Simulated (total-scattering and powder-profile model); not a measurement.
# Pair distribution function of Ba

Barium in the cubic space group Im3̄m, with a = 5.013 Å. The reduced pair distribution function G(r) below was computed from this structure for neutrons, with data up to Q = 30 Å⁻¹.

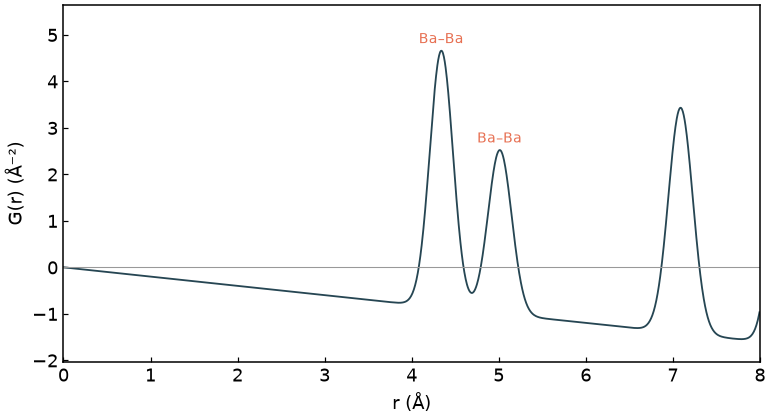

Ba–Ba pairs make the first peak, at 4.34 Å. In the structure Ba has eight Ba neighbours at 4.34 Å. Next come Ba–Ba pairs at 5.01 Å. Below the first distance there are no pairs, so G(r) falls along −4πρ₀r, here with ρ₀ = 0.016 atoms/Å³.

| pair | distance (Å) | neighbours per first atom |
| --- | --- | --- |
| Ba–Ba | 4.34 | 8 |
| Ba–Ba | 5.01 | 6 |
